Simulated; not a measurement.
**Be₃Rh: single-point calculation**

System: Be₃Rh (I4/mmm, 4 atoms in the cell).
Method: DFT PBEsol, scalar-relativistic, plane waves, PAW, no spin polarisation.

The structure derives from a Materials Project entry. Figures and captions count atoms from 1; the log counts them from 0 in places.

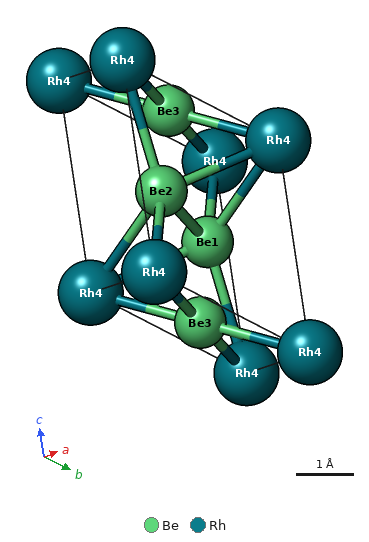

*The input geometry (ball-and-stick view of the cell of the calculation, seen at an oblique angle; atoms are numbered from 1 in the order of the input).*

## Input file
```yaml
crystal:
  lattice:
    - [3.23272534, 0.0, 0.0]
    - [0.0, 3.23272534, 0.0]
    - [-1.61636267, -1.61636267, 3.63735167]
  atoms:
    - { symbol: Be, position: [0.25, 0.75, 0.5] }
    - { symbol: Be, position: [0.75, 0.25, 0.5] }
    - { symbol: Be, position: [0.5, 0.5, 0.0] }
    - { symbol: Rh, position: [0.0, 0.0, 0.0] }
basis:
  ecutwfc: 420
  fft_grid_basis: typed
kpoints:
  mp_grid: { grid: [12, 12, 12] }
hamiltonian:
  xc: pbesol
  pseudopotentials: { kind: paw }
scf:
  occupations: { method: gaussian, width: 0.05 }
output:
  forces: true
  stress: true
  eigenvalues: true
  bader: true
  write_density: true
  volumetric_format: npy
```

Run on 1 thread of Arm Neoverse N1, 98 GiB of memory available, shared host.

Command:
```bash
dft run input.yaml --threads 1 --pin off --max-ram 2560MiB --backend cpu --events-out ev --progress --plain --runs-dir out
```

## The program's output
```
Engine: dft, aarch64-unknown-linux-gnu
Pseudopotentials: kind: paw
Pseudopotential: Be, paw, valence charge 2, recommended cutoff 420 eV (normal), Be.paw
Pseudopotential: Rh, paw, valence charge 17, recommended cutoff 420 eV (normal), Rh.paw
Functional definition: PBEsol
  exchange = pbesol_x
  correlation = pbesol_c
Crystal: 4 atoms, lattice volume = 38.012 Å³
Basis set: ecut = 420 eV, 753 PW (Γ), exchange–correlation on 48×48×60 points (8 copies of the dense FFT grid, shifted against one another)
Bands: 16, of which v1, the nominal top of the filled ones, is band 12 counted from 1 (11 counted from 0)
Symmetry: 16 space group operations
Space group: I4/mmm (ITA 139), of the structure as read, at distance tolerance 3.4e-5 Å
k-points: 163 of 1728
Non-local potential: Be, projectors of the file, l = 0: 2, l = 1: 2, l = 2: 1
Non-local potential: Rh, projectors of the file, l = 0: 3, l = 1: 2, l = 2: 2, l = 3: 1
PAW form: soft (Blöchl's): semilocal exchange-correlation on the pseudo side does not see the compensation charge
PAW frozen core: Be, regenerated for the run's functional, and the local potential with it (the file was generated under x = pbe(κ = 0.804, μ = 0.2195149727645171), c = pbe(β = 0.06672455060314922))
PAW frozen core: Rh, regenerated for the run's functional, and the local potential with it (the file was generated under x = pbe(κ = 0.804, μ = 0.2195149727645171), c = pbe(β = 0.06672455060314922))
PAW one-centre angular grid: Be, 110 points (default); XC on 64 Gauss nodes
PAW one-centre angular grid: Rh, 590 points (default); XC on 64 Gauss nodes
Initial density: superposition of atomic densities (neutral atoms: chi_scale 0, normalization atom), corrected by the library's trained network
Initial wavefunctions: pseudopotential atomic-orbital guess
Functional: x = pbesol(κ = 0.804, μ = 0.12345679012345678), c = pbesol(β = 0.046)
SCF iter   1: F=—  HF=-6611.548683 eV  |F-HF|=—  |Δ(HF+E_count)|=         —  Δρ=9.49e-3  dr2=3.99e-2  ethr=1.77e-3  ⟨swp⟩=5.6  Hψ=13486  notcnv=0
preconditioner: auto → Kerker (q_TF=auto, 2.509 Å⁻¹)  [metal: Δε(μ)=0.000 eV  Ē_g=8.483 eV  σ=0.050 eV  W_gap=0.00  n_scr=10 (ndim 8)  ℏωp=23.3 eV  f_vac=0.000  D(μ)=1.16/eV (n_scr^D=10)]
SCF iter   2: F=—  HF=-6611.542499 eV  |F-HF|=—  |Δ(HF+E_count)|=   6.18e-3  Δρ=4.19e-3  dr2=7.82e-3  ethr=1.73e-4  ⟨swp⟩=1.8  Hψ=4219  notcnv=0  defer=15
SCF iter   3: F=—  HF=-6611.540718 eV  |F-HF|=—  |Δ(HF+E_count)|=   1.78e-3  Δρ=9.26e-4  dr2=3.46e-4  ethr=3.40e-5  ⟨swp⟩=2.3  Hψ=3755  notcnv=0  defer=18
SCF iter   4: F=—  HF=-6611.540607 eV  |F-HF|=—  |Δ(HF+E_count)|=   1.11e-4  Δρ=1.70e-4  dr2=1.14e-5  ethr=1.50e-6  ⟨swp⟩=2.1  Hψ=3452  notcnv=0  defer=16
SCF iter   5: F=—  HF=-6611.540643 eV  |F-HF|=—  |Δ(HF+E_count)|=   3.57e-5  Δρ=2.91e-5  dr2=3.23e-7  ethr=4.94e-8  ⟨swp⟩=2.2  Hψ=3857  notcnv=0  defer=17
SCF iter   6: F=-6611.540643 eV  HF=-6611.540643 eV  |F-HF|=1.05e-8  |Δ(HF+E_count)|=   5.60e-8  Δρ=5.58e-6  dr2=1.55e-8  ethr=4.35e-10  ⟨swp⟩=5.8  Hψ=10333  notcnv=0
SCF 1 converged in 6 iterations: F = -6611.540643 eV  dr2 = 1.55e-8
  greatest PAW one-centre occupation: 1.000 electrons in one spin orbital (limit 2), on the Rh atom at site 3 (counted from 0), in its partial waves of l = 0
```

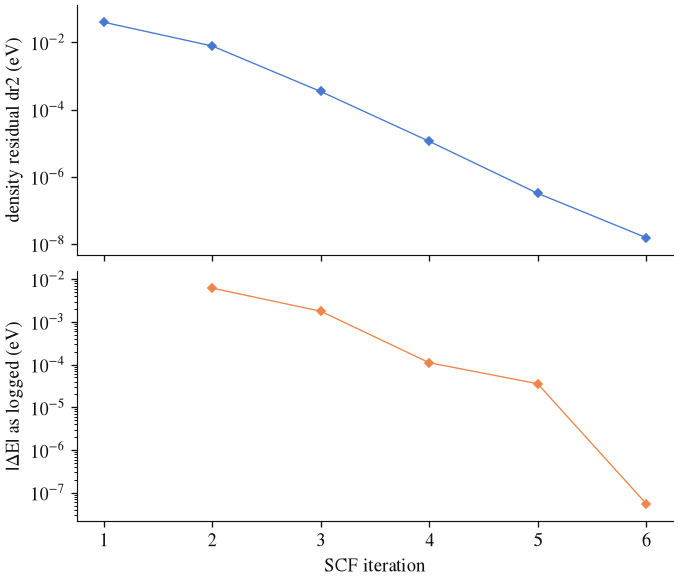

*Convergence of the self-consistent field: density residual dr2 and size of the energy change against the SCF iteration.*

The residual falls at every step.

```
SCF converged after 6 iterations
Free energy (F): -6611.540643 eV
Harris-Foulkes:  -6611.540643 eV  (|F-HF|=1.05e-8)
Internal energy: -6611.538824 eV  (E = F + TS)
E sigma→0 (E₀):  -6611.539733 eV
Entropy (-TS):   -0.001819 eV (-0.455 meV/atom)
Fermi energy:    12.767939 eV
--- Per-component energies (eV) ---
  E_band       = -200.032585
  E_kinetic    = 636.432084
  E_local      = -2468.324044  (includes V_loc(G=0)·N_el)
  E_nonlocal   = 368.926563
  E_hartree    = 940.349635
  E_xc         = -280.473045
  E_vxc        = -341.754466  (∫ρ·V_xc dr)
  E_paw        = -3695.603232  (= ΣΔE_a)
  E_vpaw       = -276.007607  (= ΣTr[D̂ρ^β])
  E_aug_tail   = 0.000834  (compensation charges beyond the density's cutoff)
  E_ewald      = -2113.152412
  E_core_change = 0.304794  (= ΣΔE_core)
  E_smearing   = -0.001819  (= −TS)
  E_closure    = -0.000000  (closes the sum)
  Σ components = -6611.540643   (vs F -6611.540643, Δ=0.00e0)
--- Forces (eV/Å), atoms counted from 1 ---
  atom   1  Be    -0.00000000     0.00000000     0.00000000
  atom   2  Be    -0.00000000     0.00000000    -0.00000000
  atom   3  Be     0.00000000    -0.00000000     0.00000000
  atom   4  Rh    -0.00000000    -0.00000000     0.00000000
  max |Σ_I F_I| component: 2.17e-19 eV/Å
--- Stress (GPa, compression-positive) ---
       -2.543150       0.000000       0.000000
        0.000000      -2.543150       0.000000
        0.000000       0.000000      -2.716709
  P = ⅓ Tr σ = -2.6010 GPa (-26.010 kbar)
--- Band table (eV; the first three rows and the last of 163) ---
  k-point 0: bands = ["-65.7995", "-33.7398", "-33.7398", "-33.7204", "2.9557", "8.3374", "8.6494", "9.4143", "9.4143", "10.6994", "10.8295", "16.6877", "16.6877", "17.6207", "17.6207", "19.2260"]
  k-point 1: bands = ["-65.7995", "-33.7399", "-33.7399", "-33.7206", "3.0263", "8.3438", "8.4652", "9.4644", "9.4644", "10.7026", "10.8536", "16.1577", "16.1577", "18.1186", "18.1186", "18.6081"]
  k-point 2: bands = ["-65.7995", "-33.7400", "-33.7400", "-33.7212", "3.2360", "8.0029", "8.3613", "9.6112", "9.6112", "10.7112", "10.8339", "15.3336", "15.3336", "18.3514", "18.8626", "18.8626"]
  k-point 162: bands = ["-65.7931", "-33.7953", "-33.7953", "-33.7111", "6.6477", "7.9427", "8.4505", "8.4505", "10.2421", "10.2421", "11.6089", "11.7227", "12.3583", "16.7706", "18.5755", "18.5755"]
--- Bader charges: 4 sites ---
  site symbol  charge [e]  shift [e]
     0     Be      1.2975     0.0002
     1     Be      1.2975     0.0002
     2     Be      1.4502     0.0001
     3     Rh     -4.0453     0.0005
  estimated error of the sums over rays = 5.9e-4 e
```

## Key numbers

- outcome: converged
- space group (tolerance 0.01 Å): I4/mmm (139)
- electrons treated: 23
- free energy: −6611.5406 eV
- Fermi energy: 12.768 eV
- gap on the k-point mesh: none (metallic)
- pressure: −2.60 GPa
- largest force (length of the vector): under 0.001 eV/Å
- wall time: 69 s
- peak memory: 0.35 GiB
